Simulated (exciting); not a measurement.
The Ag L₃ edge of atom 1 in AgClO3, space group R3m, with 3 O at 2.59 Å and 6 O at 2.95 Å (9-fold, site symmetry 3m), was computed at 2 levels: exchange and screened direct term (singlet BSE) and independent particles. Common settings: exciting, all-electron LAPW+lo, LDA, 3×3×3 shifted k points, 28 conduction bands, |G+q| up to 3 bohr⁻¹ (2 in the exchange term), full RPA screening with nempty = 54, Lorentzian half width 1.2 eV.

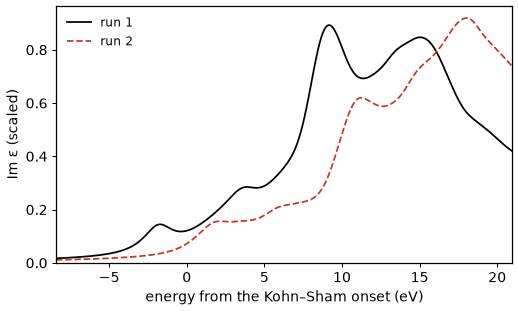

Energy from the Kohn–Sham onset, core level to the lowest empty state found on the meshes used; all runs on one relative scale.

**Question.** Which run is which, and why?

Run 1: exchange and screened direct term (singlet BSE); highest local maximum in the window at 9.1 eV. Run 2: independent particles; highest local maximum in the window at 18.1 eV. The attractive direct term pulls weight down: the curves pass 0.13 at -2.1 and 1.3 eV in the order of the runs. Fine structure above the first lines is partly noise of the 27-point mesh.

Wall times in the study that this comes from, which may hold more runs than are used here (exciting, LDA, LAPW, AgClO3, 5 atoms), on shared hosts:

| run | k-mesh | empty bands | hardware | runs | wall time |
| --- | --- | --- | --- | --- | --- |
| SCF | 4×4×4 | – | 4 MPI ranks of Intel Xeon at 2.70GHz | 2 | 3.4 to 3.5 min each |
| core-level BSE | 3×3×3 | 28 | 4 MPI ranks of Intel Xeon at 2.70GHz | 2 | 13 to 23 min each |
| independent-particle core spectrum, from stored matrix elements | 3×3×3 | 28 | 4 threads of Intel Xeon at 2.70GHz | 1 | 3 s |
| core-level BSE without the direct term, from stored matrix elements | 3×3×3 | 28 | 4 threads of Intel Xeon at 2.70GHz | 1 | 33 s |
| SCF (altered settings) | 4×4×4 | – | 4 MPI ranks of Intel Xeon at 2.70GHz | 1 | 3.5 min |
| core-level BSE (altered settings) | 2×2×2 | 28 | 4 MPI ranks of Intel Xeon at 2.70GHz | 1 | 2.6 min |

Each time is that of one step. Some steps read the files of earlier runs, which need not all be listed here.

[Hosts, paths, dates, database ids (printed as entryN), source tags and the programs' standing remarks are cut or masked in the printed files.]
